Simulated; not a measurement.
Run report: GaN, geometry relaxation

- system: GaN (P6₃mc, 4 atoms in the cell)
- method: DFT, r2SCAN, plane waves, PAW, no spin polarisation

The structure derives from a Materials Project entry. Figures and captions count atoms from 1; the log counts them from 0 in places.

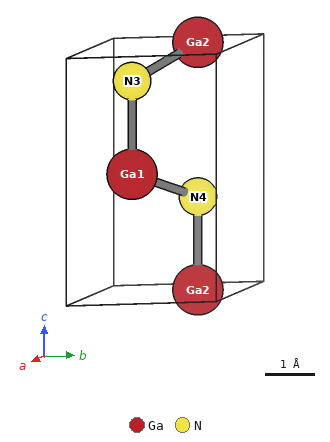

Fig. 1: The structure as given in the input (ball-and-stick view of the cell of the calculation, seen slightly off an axis; atoms are numbered from 1 in the order of the input). Near neighbours in the crystal (not all of them lie inside the picture): Ga has 4 N at 1.95 to 1.96 Å; N has 4 Ga at 1.95 to 1.96 Å.

**Input file**
```yaml
crystal:
  lattice:
    - [3.1889304035, 0.0, 0.0]
    - [-1.5944652018, 2.7616947404, 0.0]
    - [0.0, 0.0, 5.19235725]
  atoms:
    - { symbol: Ga, position: [0.66666667, 0.33333333, 0.49908371] }
    - { symbol: Ga, position: [0.33333333, 0.66666667, 0.99908371] }
    - { symbol: "N", position: [0.66666667, 0.33333333, 0.87591629] }
    - { symbol: "N", position: [0.33333333, 0.66666667, 0.37591629] }
basis:
  ecutwfc: 500
  ecutrho_ratio: 12
kpoints:
  mp_grid: { grid: [12, 12, 6] }
hamiltonian:
  xc: r2scan
scf:
  occupations: { method: tetrahedron_uncorrected }
  mixing: { preconditioner: resta }
output:
  forces: true
  eigenvalues: true
  stress: true
relax:
  adjacent_minimum: "off"
  f_tol: 0.005
  max_steps: 80
  cell: { stress_tol: 0.05 }
```

Hardware: 1 thread of Intel Xeon @ 2.90GHz (Ice Lake), 192 GiB of memory available, shared host.

Command:
```bash
dft run input.yaml --threads 1 --pin off --max-ram 2560MiB --backend cpu --events-out ev --progress --plain --runs-dir out
```

**Output**
```
Warning: relax: with tetrahedron occupations the Hellmann–Feynman forces and the energy need not agree along the walk (scf.occupations.method in the input reference, under Limitations); prefer a smearing scheme for the relaxation and re-run the relaxed geometry with tetrahedron occupations for the final energies/DOS
Engine: dft, x86_64-unknown-linux-gnu
Pseudopotentials: kind: paw
Pseudopotential: Ga, paw, valence charge 13, recommended cutoff 500 eV (meta_gga), Ga.paw
Pseudopotential: N, paw, valence charge 5, recommended cutoff 500 eV (meta_gga), N.paw
Functional definition: r2SCAN
  parameter k0 = 0.174
  parameter k1 = 0.065
  parameter a1 = 4.9479
  exchange = r2scan_x(k0 = k0, k1 = k1, a1 = a1)
  correlation = r2scan_c
Crystal: 4 atoms, lattice volume = 45.728 Å³
Basis set: ecut = 500 eV, 1141 PW (Γ), exchange–correlation on 180×180×288 points (64 copies of the dense FFT grid, shifted against one another)
Bands: 22, of which v1, the nominal top of the filled ones, is band 18 counted from 1 (17 counted from 0)
Symmetry: 12 space group operations
Space group: P63mc (ITA 186), of the structure as read, at distance tolerance 3.6e-5 Å
k-points: 76 of 864 (time reversal used)
Non-local potential: Ga, projectors of the file, l = 0: 2, l = 1: 2, l = 2: 3, l = 3: 1
Non-local potential: N, projectors of the file, l = 0: 2, l = 1: 2, l = 2: 1
PAW form: soft (Blöchl's): semilocal exchange-correlation on the pseudo side does not see the compensation charge
PAW frozen core: Ga, regenerated for the run's functional (the file was generated under x = pbe(κ = 0.804, μ = 0.2195149727645171), c = pbe(β = 0.06672455060314922))
PAW frozen core: N, regenerated for the run's functional (the file was generated under x = pbe(κ = 0.804, μ = 0.2195149727645171), c = pbe(β = 0.06672455060314922))
PAW one-centre angular grid: Ga, 590 points (default); XC on 160 Gauss nodes
PAW one-centre angular grid: N, 302 points (default); XC on 160 Gauss nodes
Initial density: superposition of atomic densities (neutral atoms: chi_scale 0, normalization atom), corrected by the library's trained network
Initial wavefunctions: pseudopotential atomic-orbital guess
Functional: x = r2scan, c = r2scan; τ floored in thin density (d = 2e-4 eV/Å³)
SCF iter   1: F=—  HF=-8352.711793 eV  |F-HF|=—  |Δ(HF+E_count)|=         —  Δρ=1.25e-2  dr2=2.66e-2  dr2_τ=1.88e-1  ethr=1.77e-3  ⟨swp⟩=5.5  Hψ=7067  notcnv=0
preconditioner: resta → Resta (q_TF=auto, 2.622 Å⁻¹)  ε∞=4.5, the Penn estimate 4.500584200699294  [insulator: Δε(μ)=2.275 eV  Ē_g=17.609 eV  ℏωp=32.9 eV]
SCF iter   2: F=—  HF=-8352.774119 eV  |F-HF|=—  |Δ(HF+E_count)|=   6.23e-2  Δρ=5.84e-3  dr2=9.46e-3  dr2_τ=3.15e-4  ethr=7.40e-5  ⟨swp⟩=2.9  Hψ=4175  notcnv=0
SCF iter   3: F=—  HF=-8352.773587 eV  |F-HF|=—  |Δ(HF+E_count)|=   5.32e-4  Δρ=3.68e-3  dr2=2.65e-3  dr2_τ=8.72e-5  ethr=2.63e-5  ⟨swp⟩=3.0  Hψ=3204  notcnv=0
SCF iter   4: F=—  HF=-8352.773603 eV  |F-HF|=—  |Δ(HF+E_count)|=   1.59e-5  Δρ=2.96e-4  dr2=2.11e-5  dr2_τ=8.16e-6  ethr=7.35e-6  ⟨swp⟩=3.0  Hψ=3249  notcnv=0
SCF iter   5: F=—  HF=-8352.773627 eV  |F-HF|=—  |Δ(HF+E_count)|=   2.37e-5  Δρ=1.29e-4  dr2=3.97e-6  dr2_τ=4.30e-7  ethr=5.86e-8  ⟨swp⟩=2.0  Hψ=3326  notcnv=0
SCF iter   6: F=—  HF=-8352.773631 eV  |F-HF|=—  |Δ(HF+E_count)|=   4.42e-6  Δρ=3.47e-5  dr2=5.81e-7  dr2_τ=2.61e-8  ethr=1.10e-8  ⟨swp⟩=2.7  Hψ=3344  notcnv=0
SCF iter   7: F=—  HF=-8352.773631 eV  |F-HF|=—  |Δ(HF+E_count)|=   2.99e-9  Δρ=1.74e-5  dr2=1.37e-7  dr2_τ=8.37e-9  ethr=2.78e-10  ⟨swp⟩=5.0  Hψ=6449  notcnv=0
SCF iter   8: F=-8352.773631 eV  HF=-8352.773631 eV  |F-HF|=1.53e-8  |Δ(HF+E_count)|=   2.22e-8  Δρ=7.70e-6  dr2=2.69e-8  dr2_τ=4.41e-10  ethr=2.78e-10  ⟨swp⟩=4.0  Hψ=5152  notcnv=0
SCF 1 converged in 8 iterations: F = -8352.773631 eV  dr2 = 2.69e-8
  greatest PAW one-centre occupation: 0.995 electrons in one spin orbital (limit 2), on the Ga atom at site 1 (counted from 0), in its partial waves of l = 2
relax step   1: F+E_penalty+E_count = -8352.77363097 eV  Δ(F+E_penalty+E_count) = +0.000e0 eV  max|allowed force component| = 1.119e-3 eV/Å  Δτ_max = 0.0000 Å  P = -1.037 GPa  Ω = 45.728 Å³  (8 SCF iters, dr2 threshold 1.00e-7 eV, accepted)
Crystal: 4 atoms, lattice volume = 45.577 Å³
Initial density: handed on by an earlier stage of this run
Initial wavefunctions: those handed on with the density
iter 1 solved again at ethr=3.45e-7 eV; its pass at ethr=3.10e-3 eV (dr2=1.24e-4 eV) is discarded
SCF iter   1: F=—  HF=-8352.774242 eV  |F-HF|=—  |Δ(HF+E_count)|=         —  Δρ=4.82e-4  dr2=1.21e-4  dr2_τ=1.32e-4  ethr=3.45e-7  ⟨swp⟩=2.1  Hψ=8344  notcnv=0
preconditioner: resta → Resta (q_TF=auto, 2.623 Å⁻¹)  ε∞=4.6, the Penn estimate 4.550892377327993  [insulator: Δε(μ)=2.339 eV  Ē_g=17.513 eV  ℏωp=33.0 eV]
SCF iter   2: F=—  HF=-8352.774405 eV  |F-HF|=—  |Δ(HF+E_count)|=   1.63e-4  Δρ=2.17e-4  dr2=2.90e-5  dr2_τ=9.64e-7  ethr=3.36e-7  ⟨swp⟩=2.9  Hψ=3568  notcnv=0
SCF iter   3: F=—  HF=-8352.774402 eV  |F-HF|=—  |Δ(HF+E_count)|=   2.87e-6  Δρ=1.05e-4  dr2=3.65e-6  dr2_τ=3.44e-7  ethr=8.06e-8  ⟨swp⟩=2.3  Hψ=2653  notcnv=0
SCF iter   4: F=—  HF=-8352.774402 eV  |F-HF|=—  |Δ(HF+E_count)|=   6.03e-7  Δρ=3.56e-5  dr2=5.90e-7  dr2_τ=4.41e-8  ethr=1.01e-8  ⟨swp⟩=2.0  Hψ=3238  notcnv=0
SCF iter   5: F=-8352.774401 eV  HF=-8352.774401 eV  |F-HF|=1.06e-7  |Δ(HF+E_count)|=   7.24e-8  Δρ=1.85e-5  dr2=2.31e-7  dr2_τ=4.63e-9  ethr=1.11e-9  ⟨swp⟩=4.0  Hψ=5893  notcnv=0
SCF 2 converged in 5 iterations: F = -8352.774401 eV  dr2 = 2.31e-7
relax step   2: F+E_penalty+E_count = -8352.77440134 eV  Δ(F+E_penalty+E_count) = -7.704e-4 eV  max|allowed force component| = 9.796e-4 eV/Å  Δτ_max = 0.0001 Å  P = -0.397 GPa  Ω = 45.577 Å³  energy of the carried Pulay correction = +9.330e-5 eV  (5 SCF iters, dr2 threshold 4.00e-7 eV, accepted)
Crystal: 4 atoms, lattice volume = 45.484 Å³
Basis set: ecut = 500 eV, 1129 PW (Γ), exchange–correlation on 180×180×288 points (64 copies of the dense FFT grid, shifted against one another)
iter 1 solved again at ethr=1.54e-7 eV; its pass at ethr=3.10e-3 eV (dr2=5.56e-5 eV) is discarded
SCF iter   1: F=—  HF=-8352.774512 eV  |F-HF|=—  |Δ(HF+E_count)|=         —  Δρ=3.19e-4  dr2=5.43e-5  dr2_τ=5.17e-5  ethr=1.54e-7  ⟨swp⟩=2.3  Hψ=8335  notcnv=0
preconditioner: resta → Resta (q_TF=auto, 2.624 Å⁻¹)  ε∞=4.6, the Penn estimate 4.552382542961405  [insulator: Δε(μ)=2.352 eV  Ē_g=17.527 eV  ℏωp=33.0 eV]
SCF iter   2: F=—  HF=-8352.774575 eV  |F-HF|=—  |Δ(HF+E_count)|=   6.23e-5  Δρ=1.42e-4  dr2=1.25e-5  dr2_τ=4.56e-7  ethr=1.51e-7  ⟨swp⟩=2.9  Hψ=3515  notcnv=0
SCF iter   3: F=—  HF=-8352.774573 eV  |F-HF|=—  |Δ(HF+E_count)|=   1.19e-6  Δρ=6.57e-5  dr2=1.39e-6  dr2_τ=1.18e-7  ethr=3.48e-8  ⟨swp⟩=2.2  Hψ=2503  notcnv=0
SCF iter   4: F=-8352.774573 eV  HF=-8352.774573 eV  |F-HF|=2.92e-7  |Δ(HF+E_count)|=   1.13e-7  Δρ=2.53e-5  dr2=3.23e-7  dr2_τ=2.52e-8  ethr=1.10e-9  ⟨swp⟩=4.6  Hψ=6205  notcnv=0
SCF 3 converged in 4 iterations: F = -8352.774573 eV  dr2 = 3.23e-7
relax step   3: F+E_penalty+E_count = -8352.77457298 eV  Δ(F+E_penalty+E_count) = -1.716e-4 eV  max|allowed force component| = 4.891e-4 eV/Å  Δτ_max = 0.0001 Å  P = +0.005 GPa  Ω = 45.484 Å³  energy of the carried Pulay correction = +1.510e-4 eV  (4 SCF iters, dr2 threshold 3.98e-7 eV, accepted)
Initial wavefunctions: pseudopotential atomic-orbital guess (no wavefunctions were taken with the density)
iter 1 solved again at ethr=2.49e-8 eV; its pass at ethr=3.10e-3 eV (dr2=8.97e-6 eV) is discarded
SCF iter   1: F=—  HF=-8352.774427 eV  |F-HF|=—  |Δ(HF+E_count)|=         —  Δρ=3.18e-5  dr2=3.79e-7  dr2_τ=4.78e-8  ethr=2.49e-8  ⟨swp⟩=3.1  Hψ=12280  notcnv=0
preconditioner: resta → Resta (q_TF=auto, 2.624 Å⁻¹)  ε∞=4.6, the Penn estimate 4.552975340741983  [insulator: Δε(μ)=2.351 eV  Ē_g=17.526 eV  ℏωp=33.0 eV]
SCF iter   2: F=—  HF=-8352.774427 eV  |F-HF|=—  |Δ(HF+E_count)|=   4.10e-7  Δρ=1.52e-5  dr2=8.88e-8  dr2_τ=8.97e-9  ethr=1.05e-9  ⟨swp⟩=2.0  Hψ=3193  notcnv=0
SCF iter   3: F=—  HF=-8352.774427 eV  |F-HF|=—  |Δ(HF+E_count)|=   1.94e-8  Δρ=9.54e-6  dr2=3.07e-8  dr2_τ=8.40e-10  ethr=2.47e-10  ⟨swp⟩=3.0  Hψ=2782  notcnv=0
SCF iter   4: F=—  HF=-8352.774427 eV  |F-HF|=—  |Δ(HF+E_count)|=   5.97e-9  Δρ=1.44e-6  dr2=1.07e-9  dr2_τ=2.43e-10  ethr=8.52e-11  ⟨swp⟩=3.0  Hψ=3344  notcnv=0
SCF iter   5: F=—  HF=-8352.774427 eV  |F-HF|=—  |Δ(HF+E_count)|=  3.09e-11  Δρ=5.33e-7  dr2=1.11e-10  dr2_τ=4.99e-12  ethr=2.97e-12  ⟨swp⟩=2.0  Hψ=3284  notcnv=0
SCF iter   6: F=-8352.774427 eV  HF=-8352.774427 eV  |F-HF|=3.64e-12  |Δ(HF+E_count)|=  3.46e-11  Δρ=7.50e-8  dr2=1.95e-12  dr2_τ=1.07e-13  ethr=1.00e-12  ⟨swp⟩=4.0  Hψ=6058  notcnv=0
SCF 4 converged in 6 iterations: F = -8352.774427 eV  dr2 = 1.95e-12
relax step   4: F+E_penalty+E_count = -8352.77442709 eV  Δ(F+E_penalty+E_count) = +1.459e-4 eV  max|allowed force component| = 5.111e-4 eV/Å  Δτ_max = 0.0000 Å  P = +0.004 GPa  Ω = 45.484 Å³  stress off target by 4.47e-3 GPa  SCF on the basis re-selected at this cell (its energy is not comparable with the rows above)  (6 SCF iters)
```

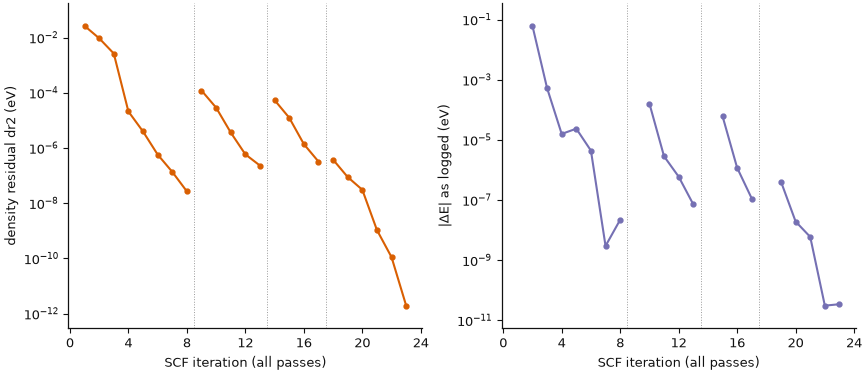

Fig. 2: Convergence of the self-consistent field: density residual dr2 and size of the energy change against the SCF iteration. The dotted lines part the SCF passes of the relaxation: geometry steps, rejected trials and re-solves on a re-selected basis. The passes take 8, 5, 4 and 6 iterations.

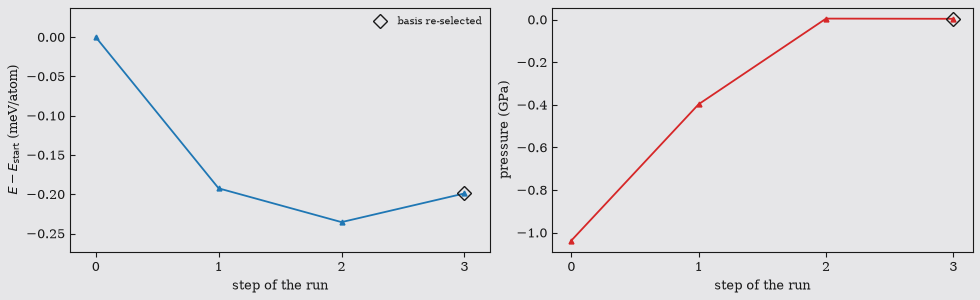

Fig. 3: Progress of the relaxation, step by step (the first geometry is step 0 here and step 1 in the log). Over 2 geometry steps the energy falls by 0.2 meV per atom. Largest force component: 0.0011 eV/Å at the start, 0.00051 eV/Å at the end. The pressure goes from −1.04 to 0.00 GPa. The atoms keep their places relative to the cell (all moves are under 0.005 Å). Cell: a = b 3.189 → 3.183 Å (−0.2 %), c 5.192 → 5.184 Å (−0.2 %). Volume −0.5 %. The space group stays P6_3mc (No. 186). A last SCF at the same geometry on a re-selected plane-wave basis shifts the energy by +0.0 meV per atom. (Atoms are counted from 1 in the order of the input.)

```
basis re-selected at this cell: Δ(F+E_penalty+E_count) = +1.459e-4 eV, ΔP = -0.001 GPa vs the last step (what re-selecting the basis moved, of the pressure what is left beyond the Pulay correction that the steps carried, after the strain that the cell walked since its last selection, with what the two solves' SCF thresholds leave and, on support functions, any second-order correction that the steps lacked; it is no measure of the basis error at this ecutwfc). This SCF's stress stands 4.47e-3 GPa from its target on what of the cell is left free (relax.cell.stress_tol is 5.00e-2 GPa) and its largest allowed force component is 5.11e-4 eV/Å (relax.f_tol is 5.00e-3 eV/Å): within both
SCF converged after 6 iterations
Free energy (F): -8352.774427 eV
Harris-Foulkes:  -8352.774427 eV  (|F-HF|=3.64e-12)
Internal energy: -8352.774427 eV  (E = F + TS)
E sigma→0 (E₀):  -8352.774427 eV
Fermi energy:    9.486578 eV
--- Per-component energies (eV) ---
  E_band       = -29.650907
  E_kinetic    = 494.367887
  E_local      = -3904.020901  (includes V_loc(G=0)·N_el)
  E_nonlocal   = 952.978016
  E_hartree    = 1801.761818
  E_xc         = -243.549189
  E_vxc        = -287.266164  (∫ρ·V_xc dr)
  E_paw        = -4274.771427  (= ΣΔE_a)
  E_vpaw       = -904.915189  (= ΣTr[D̂ρ^β])
  E_aug_tail   = -0.000000  (compensation charges beyond the density's cutoff)
  E_vtau       = 15.681861  (kinetic-family band-sum trace: ∫τ·v_τ [+ j·A + Jᵃ·Aᵃ] dr)
  E_ewald      = -3178.175361
  E_core_change = -1.365269  (= ΣΔE_core)
  E_smearing   = -0.000000  (= −TS)
  E_closure    = 0.000000  (closes the sum)
  Σ components = -8352.774427   (vs F -8352.774427, Δ=0.00e0)
--- Forces (eV/Å), atoms counted from 1 ---
  atom   1  Ga    -0.00000000     0.00000000     0.00051127
  atom   2  Ga     0.00000000     0.00000000     0.00051127
  atom   3  N     -0.00000000    -0.00000000    -0.00051086
  atom   4  N      0.00000000     0.00000000    -0.00051086
  max |Σ_I F_I| component: 8.22e-7 eV/Å
--- Stress (GPa, compression-positive) ---
        0.004467      -0.000000      -0.000000
       -0.000000       0.004467      -0.000000
       -0.000000      -0.000000       0.002558
  P = ⅓ Tr σ = 0.0038 GPa (0.038 kbar)
--- Band table (eV; the first three rows and the last of 76) ---
  k-point 0: bands = ["-7.3242", "-6.3459", "-4.4041", "-4.3888", "-4.3888", "-4.3215", "-4.3215", "-4.1091", "-4.1091", "-4.0118", "-4.0118", "-2.8748", "2.2942", "8.4192", "8.4192", "9.4507", "9.4866", "9.4866", "11.8376", "14.3212", "19.4576", "20.0866"]
  k-point 1: bands = ["-7.2437", "-6.3862", "-4.3868", "-4.3868", "-4.3799", "-4.3284", "-4.3284", "-4.1003", "-4.1003", "-4.0162", "-4.0162", "-3.1340", "2.7953", "8.4875", "8.4875", "8.6496", "9.4119", "9.4119", "12.5117", "14.3745", "19.2504", "20.1157"]
  k-point 2: bands = ["-7.0276", "-6.5196", "-4.3792", "-4.3792", "-4.3454", "-4.3454", "-4.2843", "-4.0782", "-4.0782", "-4.0299", "-4.0299", "-3.6407", "4.0165", "7.1702", "8.6763", "8.6763", "9.2101", "9.2101", "13.5545", "14.4523", "18.8230", "19.2555"]
  k-point 75: bands = ["-6.1573", "-6.1573", "-4.2539", "-4.2539", "-4.2386", "-4.2386", "-4.0887", "-4.0887", "-4.0701", "-4.0701", "-2.4635", "-2.4635", "3.2352", "3.2352", "5.1878", "5.1878", "7.9618", "7.9618", "16.5192", "16.5192", "17.3676", "17.3676"]
--- Relaxed structure (3 steps of the walk, 3 accepted, 1 SCFs on fresh bases) ---
  F+E_penalty+E_count = -8352.77442709 eV   max|allowed force component| = 5.111e-4 eV/Å   (the final SCF, on the basis selected at the relaxed cell)
  cell:  # Å, volume = 45.4842 Å³
    - [3.183097195322015, 2.8814737356915677e-11, -4.590934668481063e-19]
    - [-1.5915485976859618, 2.756643033849455, 3.7602141621940703e-19]
    - [-7.475162481998686e-19, 2.7539208806056716e-19, 5.183583311500516]
  atoms:
    - { symbol: Ga, position: [0.6666666666666666, 0.3333333333333333, 0.499107311048872] }
    - { symbol: Ga, position: [0.33333333333333337, 0.6666666666666666, 0.9991073110488717] }
    - { symbol: N, position: [0.6666666666666666, 0.3333333333333333, 0.8758926889511279] }
    - { symbol: N, position: [0.33333333333333337, 0.6666666666666666, 0.3758926889511279] }
```

**Trajectory as extended XYZ (Å, eV, eV/Å), 4 frames, from step=1 to step=4**
```
4
Lattice="3.1889 0.0000 0.0000 -1.5945 2.7617 0.0000 0.0000 0.0000 5.1924" Properties=species:S:1:pos:R:3:forces:R:3 step=1 energy=-8352.77363 pressure_GPa=-1.04
Ga    1.5945    0.9206    2.5914    0.0000   0.0000   0.0011
Ga    0.0000    1.8411    5.1876    0.0000   0.0000   0.0011
N     1.5945    0.9206    4.5481    0.0000   0.0000  -0.0011
N     0.0000    1.8411    1.9519    0.0000   0.0000  -0.0011
4
Lattice="3.1853 0.0000 0.0000 -1.5927 2.7586 0.0000 0.0000 0.0000 5.1870" Properties=species:S:1:pos:R:3:forces:R:3 step=2 energy=-8352.77440 pressure_GPa=-0.40
Ga    1.5927    0.9195    2.5888    0.0000   0.0000   0.0010
Ga    0.0000    1.8390    5.1823    0.0000   0.0000   0.0010
N     1.5927    0.9195    4.5433    0.0000   0.0000  -0.0010
N     0.0000    1.8390    1.9498    0.0000   0.0000  -0.0010
4
Lattice="3.1831 0.0000 0.0000 -1.5915 2.7566 0.0000 0.0000 0.0000 5.1836" Properties=species:S:1:pos:R:3:forces:R:3 step=3 energy=-8352.77457 pressure_GPa=0.00
Ga    1.5915    0.9189    2.5872    0.0000   0.0000   0.0005
Ga    0.0000    1.8378    5.1790    0.0000   0.0000   0.0005
N     1.5915    0.9189    4.5403    0.0000   0.0000  -0.0005
N     0.0000    1.8378    1.9485    0.0000   0.0000  -0.0005
4
Lattice="3.1831 0.0000 0.0000 -1.5915 2.7566 0.0000 0.0000 0.0000 5.1836" Properties=species:S:1:pos:R:3:forces:R:3 step=4 energy=-8352.77443 pressure_GPa=0.00
Ga    1.5915    0.9189    2.5872    0.0000   0.0000   0.0005
Ga    0.0000    1.8378    5.1790    0.0000   0.0000   0.0005
N     1.5915    0.9189    4.5403    0.0000   0.0000  -0.0005
N     0.0000    1.8378    1.9485    0.0000   0.0000  -0.0005
```

**Key numbers**

- outcome: converged
- space group (tolerance 0.01 Å): P6₃mc (186)
- electrons treated: 36
- free energy: −8352.7744 eV
- Fermi energy: 9.487 eV
- gap on the k-point mesh: 2.35 eV
- pressure: 0.00 GPa
- final volume: 45.48 Å³
- largest force (length of the vector) at the end: 0.001 eV/Å
- final cell: a = 3.183 Å, b = 3.183 Å, c = 5.184 Å, α = 90.00°, β = 90.00°, γ = 120.00°
- wall time: 64 s
- peak memory: 1.2 GiB

Settings chosen away from the usual ones: basis.ecutrho_ratio set to 12; scf.occupations.width removed; scf.occupations.method set to tetrahedron_uncorrected (from gaussian); scf.mixing.preconditioner set to resta.
